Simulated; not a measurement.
# How the lattice of Ge takes up heat

Ge in the hexagonal space group P6₃/mmc, a = 3.791 Å and c = 6.263 Å. The phonons behind the curve were computed with PBEsol by density-functional perturbation theory on 3 × 3 × 2 wavevectors, at the computed lattice constants.

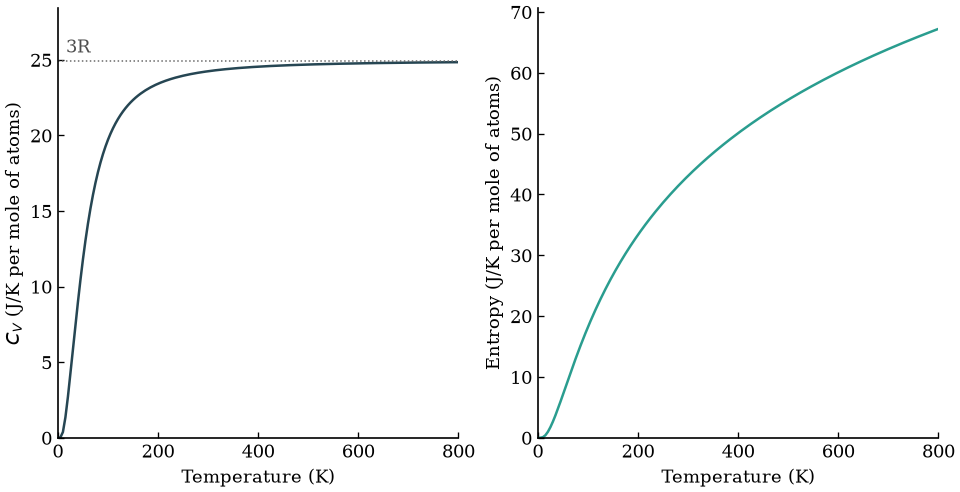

At 300 K the heat capacity is 24.2 J/K per mole of atoms, 97 % of the classical 3R = 24.9. It passes half of the classical value at 53 K. The highest phonon frequency is 191 cm⁻¹, which corresponds to 275 K: far below that temperature the stiffest modes are hardly excited. The vibrational entropy at 300 K is 43.1 J/K per mole of atoms. All of this is harmonic, at constant volume.

Ge normally takes another structure (Fd3̄m).

The underlying crystal structure is not the ambient form of Ge, or its cell was measured under non-ambient conditions.

The run (DFPT phonons, PBEsol, Ge, 4 atoms, k-mesh 12×12×8, cutoff 420 eV, q-mesh 3×3×2) took 26 min on 4 threads of Arm Neoverse V1, shared host.
